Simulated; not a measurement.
Run report: K, elastic-constant calculation (part 1 of 2)

The run: elastic-constant calculation of K (Im-3m, 1 atom in the cell). Method and program: DFT, PBEsol, all-electron LAPW, scalar-relativistic; elastic constants from stresses of strained cells, no spin polarisation.

The structure derives from an entry of the Crystallography Open Database. Figures and captions count atoms from 1; the log counts them from 0 in places.

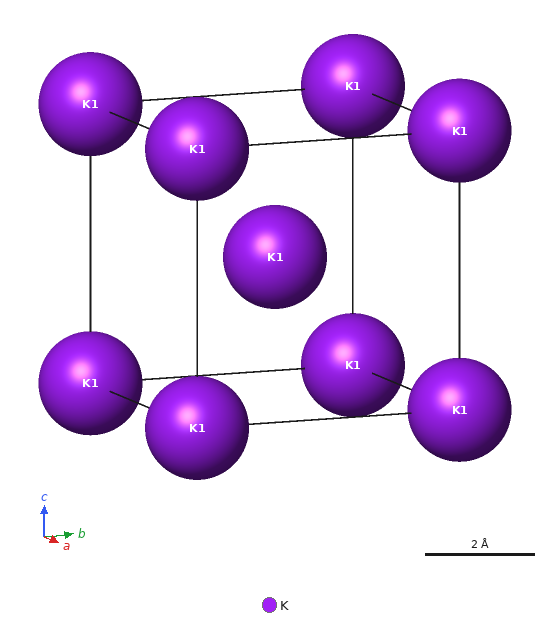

Figure 1. The input geometry (spheres-only view of the cell 2 times as large as that of the calculation, set on its symmetry axes, seen slightly off an axis; atoms are numbered from 1 in the order of the input).

## Input file
```yaml
crystal:
  lattice:
    - [-2.6125, 2.6125, 2.6125]
    - [2.6125, -2.6125, 2.6125]
    - [2.6125, 2.6125, -2.6125]
  atoms:
    - { symbol: K, position: [0.0, 0.0, 0.0] }
kpoints:
  mp_grid: { grid: [14, 14, 14] }
scf:
  occupations: { method: fermi_dirac, width: 0.1 }
hamiltonian:
  xc: pbesol
  pseudopotentials: { kind: all_electron, lapw: { basis_error: 0.001 } }
elastic:
  mode: relaxed_ion
  stencil: four_point
  amplitude: 0.005
```

Run as:
```bash
dft run input.yaml --threads 1 --pin off --max-ram 2048MiB --backend cpu --events-out ev --progress --plain --runs-dir out
```

## Log
```
LAPW: plane waves up to 4.048 Å⁻¹, error target 1.0e-3 eV per atom; small_component_spin mean_spin; K in spheres of 2.195 Å, 9 of its electrons in bands, Dirac shells [] (how accurate: hamiltonian.pseudopotentials.lapw.basis_error, Limitations)
Engine: dft, aarch64-unknown-linux-gnu
Pseudopotentials: kind: all_electron
Pseudopotential: K, LAPW, valence charge 9, lapw/all_electron/scalar/gaussian/K, Koelling and Harmon's equation, gaussian nucleus
Functional definition: PBEsol
  exchange = pbesol_x
  correlation = pbesol_c
Crystal: 1 atoms, lattice volume = 71.323 Å³
Basis set: ecut = 62.445788594747086 eV, 79 PW (Γ), exchange–correlation at level 2
Bands: 9, of which v1, the nominal top of the filled ones, is band 5 counted from 1 (4 counted from 0)
Symmetry: 48 space group operations
Space group: Im-3m (ITA 229), of the structure as read, at distance tolerance 4.1e-5 Å
k-points: 104 of 2744
Non-local potential: K, projectors of the file, none
Initial density: superposition of atomic densities (chi_scale 0.1, normalization cell)
Initial wavefunctions: plane waves of lowest kinetic energy (no species holds an atomic orbital)
Functional: x = pbesol(κ = 0.804, μ = 0.12345679012345678), c = pbesol(β = 0.046)
iter 1 solved again at ethr=3.02e-5 eV; its pass at ethr=1.00e-1 eV (dr2=2.72e-3 eV) is discarded
SCF iter   1: F=—  HF=-16362.885594 eV  |F-HF|=—  |Δ(HF+E_count)|=         —  Δρ=1.35e-3  dr2=2.72e-3  ethr=3.02e-5  ⟨swp⟩=4.0  Hψ=7721  notcnv=0
preconditioner: auto → Kerker (q_TF=auto, 1.932 Å⁻¹)  [metal: Δε(μ)=0.043 eV  Ē_g=4.119 eV  σ=0.100 eV  W_gap=0.11  n_scr=12 (ndim 8)  ℏωp=4.4 eV  f_vac=0.000  D(μ)=0.76/eV (n_scr^D=0)]
SCF iter   2: F=—  HF=-16362.884362 eV  |F-HF|=—  |Δ(HF+E_count)|=   1.23e-3  Δρ=9.52e-4  dr2=1.50e-3  ethr=3.02e-5  ⟨swp⟩=2.0  Hψ=3183  notcnv=0
SCF iter   3: F=—  HF=-16362.884629 eV  |F-HF|=—  |Δ(HF+E_count)|=   2.66e-4  Δρ=4.70e-4  dr2=4.35e-4  ethr=1.66e-5  ⟨swp⟩=2.0  Hψ=3183  notcnv=0
SCF iter   4: F=—  HF=-16362.884756 eV  |F-HF|=—  |Δ(HF+E_count)|=   1.27e-4  Δρ=2.20e-4  dr2=1.05e-4  ethr=4.83e-6  ⟨swp⟩=2.0  Hψ=3183  notcnv=0
iter 5 solved again at ethr=1.70e-8 eV; its pass at ethr=1.16e-6 eV (dr2=1.53e-6 eV) is discarded
SCF iter   5: F=—  HF=-16362.884807 eV  |F-HF|=—  |Δ(HF+E_count)|=   5.13e-5  Δρ=3.42e-5  dr2=1.53e-6  ethr=1.70e-8  ⟨swp⟩=2.1  Hψ=5053  notcnv=0
SCF iter   6: F=—  HF=-16362.884807 eV  |F-HF|=—  |Δ(HF+E_count)|=   1.04e-7  Δρ=1.09e-5  dr2=1.25e-7  ethr=1.70e-8  ⟨swp⟩=2.0  Hψ=3183  notcnv=0
SCF iter   7: F=—  HF=-16362.884807 eV  |F-HF|=—  |Δ(HF+E_count)|=   1.81e-8  Δρ=1.48e-6  dr2=2.26e-9  ethr=1.39e-9  ⟨swp⟩=2.0  Hψ=3183  notcnv=0
SCF iter   8: F=—  HF=-16362.884807 eV  |F-HF|=—  |Δ(HF+E_count)|=   2.81e-9  Δρ=3.69e-7  dr2=1.23e-10  ethr=2.51e-11  ⟨swp⟩=2.8  Hψ=3279  notcnv=0
SCF iter   9: F=—  HF=-16362.884807 eV  |F-HF|=—  |Δ(HF+E_count)|=  2.15e-10  Δρ=3.36e-8  dr2=6.74e-13  ethr=1.36e-12  ⟨swp⟩=2.8  Hψ=3279  notcnv=0
SCF iter  10: F=-16362.884807 eV  HF=-16362.884807 eV  |F-HF|=1.82e-12  |Δ(HF+E_count)|=  2.73e-11  Δρ=3.56e-9  dr2=5.28e-15  ethr=1.00e-12  ⟨swp⟩=2.0  Hψ=3183  notcnv=0
SCF 1 converged in 10 iterations: F = -16362.884807 eV  dr2 = 5.28e-15
Crystal: 1 atoms, lattice volume = 70.610 Å³
Basis set: ecut = 62.86559418528923 eV, 79 PW (Γ), exchange–correlation at level 2
Symmetry: 16 space group operations
k-points: 244 of 2744
Initial density: handed on by an earlier stage of this run
Initial wavefunctions: plane waves of lowest kinetic energy (no species holds an atomic orbital; no wavefunctions were taken with the density)
iter 1 solved again at ethr=1.86e-9 eV; its pass at ethr=1.00e-1 eV (dr2=1.67e-7 eV) is discarded
SCF iter   1: F=—  HF=-16362.884763 eV  |F-HF|=—  |Δ(HF+E_count)|=         —  Δρ=1.25e-5  dr2=1.98e-7  ethr=1.86e-9  ⟨swp⟩=8.9  Hψ=25595  notcnv=0
preconditioner: auto → Kerker (q_TF=auto, 1.935 Å⁻¹)  [metal: Δε(μ)=0.017 eV  Ē_g=4.116 eV  σ=0.100 eV  W_gap=0.04  n_scr=12 (ndim 8)  ℏωp=4.4 eV  f_vac=0.000  D(μ)=0.76/eV (n_scr^D=0)]
SCF iter   2: F=—  HF=-16362.884763 eV  |F-HF|=—  |Δ(HF+E_count)|=   1.46e-7  Δρ=8.92e-6  dr2=1.12e-7  ethr=1.86e-9  ⟨swp⟩=2.0  Hψ=7448  notcnv=0
SCF iter   3: F=—  HF=-16362.884763 eV  |F-HF|=—  |Δ(HF+E_count)|=   1.08e-7  Δρ=3.48e-6  dr2=2.27e-8  ethr=1.25e-9  ⟨swp⟩=2.5  Hψ=7569  notcnv=0
SCF iter   4: F=—  HF=-16362.884763 eV  |F-HF|=—  |Δ(HF+E_count)|=   4.28e-9  Δρ=1.15e-6  dr2=2.38e-9  ethr=2.52e-10  ⟨swp⟩=2.0  Hψ=7451  notcnv=0
iter 5 solved again at ethr=1.75e-12 eV; its pass at ethr=2.65e-11 eV (dr2=1.57e-10 eV) is discarded
SCF iter   5: F=—  HF=-16362.884763 eV  |F-HF|=—  |Δ(HF+E_count)|=   1.54e-9  Δρ=3.56e-7  dr2=1.58e-10  ethr=1.75e-12  ⟨swp⟩=2.0  Hψ=11837  notcnv=0
SCF iter   6: F=—  HF=-16362.884763 eV  |F-HF|=—  |Δ(HF+E_count)|=  8.91e-11  Δρ=8.09e-8  dr2=7.78e-12  ethr=1.75e-12  ⟨swp⟩=2.0  Hψ=7447  notcnv=0
SCF iter   7: F=—  HF=-16362.884763 eV  |F-HF|=—  |Δ(HF+E_count)|=  2.73e-11  Δρ=1.73e-8  dr2=3.22e-13  ethr=1.00e-12  ⟨swp⟩=2.0  Hψ=7447  notcnv=0
SCF iter   8: F=-16362.884763 eV  HF=-16362.884763 eV  |F-HF|=9.09e-12  |Δ(HF+E_count)|=  1.27e-11  Δρ=3.70e-9  dr2=1.95e-14  ethr=1.00e-12  ⟨swp⟩=2.0  Hψ=7447  notcnv=0
SCF 2 converged in 8 iterations: F = -16362.884763 eV  dr2 = 1.95e-14
Crystal: 1 atoms, lattice volume = 70.966 Å³
Basis set: ecut = 62.65481239844404 eV, 79 PW (Γ), exchange–correlation at level 2
iter 1 solved again at ethr=8.63e-10 eV; its pass at ethr=1.00e-1 eV (dr2=7.76e-8 eV) is discarded
SCF iter   1: F=—  HF=-16362.884809 eV  |F-HF|=—  |Δ(HF+E_count)|=         —  Δρ=6.22e-6  dr2=4.94e-8  ethr=8.63e-10  ⟨swp⟩=9.1  Hψ=26083  notcnv=0
preconditioner: auto → Kerker (q_TF=auto, 1.934 Å⁻¹)  [metal: Δε(μ)=0.031 eV  Ē_g=4.108 eV  σ=0.100 eV  W_gap=0.08  n_scr=12 (ndim 8)  ℏωp=4.4 eV  f_vac=0.000  D(μ)=0.76/eV (n_scr^D=0)]
SCF iter   2: F=—  HF=-16362.884809 eV  |F-HF|=—  |Δ(HF+E_count)|=   4.44e-8  Δρ=4.44e-6  dr2=2.81e-8  ethr=5.49e-10  ⟨swp⟩=2.0  Hψ=7473  notcnv=0
SCF iter   3: F=—  HF=-16362.884809 eV  |F-HF|=—  |Δ(HF+E_count)|=   2.68e-8  Δρ=1.72e-6  dr2=5.62e-9  ethr=3.12e-10  ⟨swp⟩=2.5  Hψ=7599  notcnv=0
SCF iter   4: F=—  HF=-16362.884809 eV  |F-HF|=—  |Δ(HF+E_count)|=  6.97e-10  Δρ=5.72e-7  dr2=5.97e-10  ethr=6.25e-11  ⟨swp⟩=2.0  Hψ=7477  notcnv=0
iter 5 solved again at ethr=1.00e-12 eV; its pass at ethr=6.63e-12 eV (dr2=3.91e-11 eV) is discarded
SCF iter   5: F=—  HF=-16362.884809 eV  |F-HF|=—  |Δ(HF+E_count)|=  4.57e-10  Δρ=1.77e-7  dr2=3.93e-11  ethr=1.00e-12  ⟨swp⟩=2.0  Hψ=11869  notcnv=0
SCF iter   6: F=—  HF=-16362.884809 eV  |F-HF|=—  |Δ(HF+E_count)|=  3.27e-11  Δρ=4.03e-8  dr2=1.95e-12  ethr=1.00e-12  ⟨swp⟩=2.0  Hψ=7473  notcnv=0
SCF iter   7: F=-16362.884809 eV  HF=-16362.884809 eV  |F-HF|=5.46e-12  |Δ(HF+E_count)|=  5.46e-12  Δρ=8.64e-9  dr2=7.95e-14  ethr=1.00e-12  ⟨swp⟩=2.0  Hψ=7473  notcnv=0
SCF 3 converged in 7 iterations: F = -16362.884809 eV  dr2 = 7.95e-14
Crystal: 1 atoms, lattice volume = 71.679 Å³
Basis set: ecut = 62.23849943162421 eV, 79 PW (Γ), exchange–correlation at level 2
iter 1 solved again at ethr=2.06e-9 eV; its pass at ethr=1.00e-1 eV (dr2=1.85e-7 eV) is discarded
SCF iter   1: F=—  HF=-16362.884759 eV  |F-HF|=—  |Δ(HF+E_count)|=         —  Δρ=6.14e-6  dr2=4.93e-8  ethr=2.06e-9  ⟨swp⟩=8.8  Hψ=25481  notcnv=0
preconditioner: auto → Kerker (q_TF=auto, 1.931 Å⁻¹)  [metal: Δε(μ)=0.036 eV  Ē_g=4.091 eV  σ=0.100 eV  W_gap=0.09  n_scr=12 (ndim 8)  ℏωp=4.4 eV  f_vac=0.000  D(μ)=0.77/eV (n_scr^D=0)]
SCF iter   2: F=—  HF=-16362.884759 eV  |F-HF|=—  |Δ(HF+E_count)|=   4.48e-8  Δρ=4.38e-6  dr2=2.81e-8  ethr=5.47e-10  ⟨swp⟩=2.0  Hψ=7488  notcnv=0
SCF iter   3: F=—  HF=-16362.884759 eV  |F-HF|=—  |Δ(HF+E_count)|=   2.75e-8  Δρ=1.66e-6  dr2=5.38e-9  ethr=3.12e-10  ⟨swp⟩=2.5  Hψ=7620  notcnv=0
SCF iter   4: F=—  HF=-16362.884759 eV  |F-HF|=—  |Δ(HF+E_count)|=   1.87e-9  Δρ=5.63e-7  dr2=5.83e-10  ethr=5.98e-11  ⟨swp⟩=2.0  Hψ=7489  notcnv=0
iter 5 solved again at ethr=1.00e-12 eV; its pass at ethr=6.48e-12 eV (dr2=3.76e-11 eV) is discarded
SCF iter   5: F=—  HF=-16362.884759 eV  |F-HF|=—  |Δ(HF+E_count)|=  1.47e-10  Δρ=1.73e-7  dr2=3.78e-11  ethr=1.00e-12  ⟨swp⟩=2.0  Hψ=11887  notcnv=0
SCF iter   6: F=—  HF=-16362.884759 eV  |F-HF|=—  |Δ(HF+E_count)|=  2.18e-11  Δρ=3.91e-8  dr2=1.86e-12  ethr=1.00e-12  ⟨swp⟩=2.0  Hψ=7488  notcnv=0
SCF iter   7: F=-16362.884759 eV  HF=-16362.884759 eV  |F-HF|=5.46e-12  |Δ(HF+E_count)|=  9.09e-12  Δρ=8.41e-9  dr2=7.51e-14  ethr=1.00e-12  ⟨swp⟩=2.0  Hψ=7488  notcnv=0
SCF 4 converged in 7 iterations: F = -16362.884759 eV  dr2 = 7.51e-14
Crystal: 1 atoms, lattice volume = 72.036 Å³
Basis set: ecut = 62.03292199056258 eV, 79 PW (Γ), exchange–correlation at level 2
iter 1 solved again at ethr=4.36e-9 eV; its pass at ethr=1.00e-1 eV (dr2=3.92e-7 eV) is discarded
SCF iter   1: F=—  HF=-16362.884666 eV  |F-HF|=—  |Δ(HF+E_count)|=         —  Δρ=1.22e-5  dr2=1.97e-7  ethr=4.36e-9  ⟨swp⟩=8.5  Hψ=24872  notcnv=0
preconditioner: auto → Kerker (q_TF=auto, 1.929 Å⁻¹)  [metal: Δε(μ)=0.030 eV  Ē_g=4.082 eV  σ=0.100 eV  W_gap=0.07  n_scr=12 (ndim 8)  ℏωp=4.4 eV  f_vac=0.000  D(μ)=0.77/eV (n_scr^D=0)]
SCF iter   2: F=—  HF=-16362.884666 eV  |F-HF|=—  |Δ(HF+E_count)|=   1.49e-7  Δρ=8.72e-6  dr2=1.12e-7  ethr=2.19e-9  ⟨swp⟩=2.0  Hψ=7495  notcnv=0
SCF iter   3: F=—  HF=-16362.884666 eV  |F-HF|=—  |Δ(HF+E_count)|=   1.09e-7  Δρ=3.29e-6  dr2=2.13e-8  ethr=1.25e-9  ⟨swp⟩=2.5  Hψ=7626  notcnv=0
SCF iter   4: F=—  HF=-16362.884666 eV  |F-HF|=—  |Δ(HF+E_count)|=   5.99e-9  Δρ=1.12e-6  dr2=2.34e-9  ethr=2.37e-10  ⟨swp⟩=2.0  Hψ=7496  notcnv=0
iter 5 solved again at ethr=1.66e-12 eV; its pass at ethr=2.60e-11 eV (dr2=1.50e-10 eV) is discarded
SCF iter   5: F=—  HF=-16362.884666 eV  |F-HF|=—  |Δ(HF+E_count)|=  9.66e-10  Δρ=3.44e-7  dr2=1.50e-10  ethr=1.66e-12  ⟨swp⟩=2.0  Hψ=11903  notcnv=0
SCF iter   6: F=—  HF=-16362.884666 eV  |F-HF|=—  |Δ(HF+E_count)|=  1.33e-10  Δρ=7.80e-8  dr2=7.45e-12  ethr=1.66e-12  ⟨swp⟩=2.0  Hψ=7495  notcnv=0
SCF iter   7: F=—  HF=-16362.884666 eV  |F-HF|=—  |Δ(HF+E_count)|=  3.64e-12  Δρ=1.68e-8  dr2=2.99e-13  ethr=1.00e-12  ⟨swp⟩=2.0  Hψ=7495  notcnv=0
SCF iter   8: F=-16362.884666 eV  HF=-16362.884666 eV  |F-HF|=7.28e-12  |Δ(HF+E_count)|=  3.27e-11  Δρ=3.35e-9  dr2=1.39e-14  ethr=1.00e-12  ⟨swp⟩=2.0  Hψ=7495  notcnv=0
SCF 5 converged in 8 iterations: F = -16362.884666 eV  dr2 = 1.39e-14
Crystal: 1 atoms, lattice volume = 71.321 Å³
Basis set: ecut = 62.44682937957337 eV, 79 PW (Γ), exchange–correlation at level 2
Symmetry: 8 space group operations
k-points: 428 of 2744
iter 1 solved again at ethr=3.82e-9 eV; its pass at ethr=1.00e-1 eV (dr2=3.44e-7 eV) is discarded
```

The PBEsol elastic-constant run behind this took 73 s of wall time on one thread of Arm Neoverse V1, with a peak memory of 0.31 GiB. The host was shared, and the program was a development build.
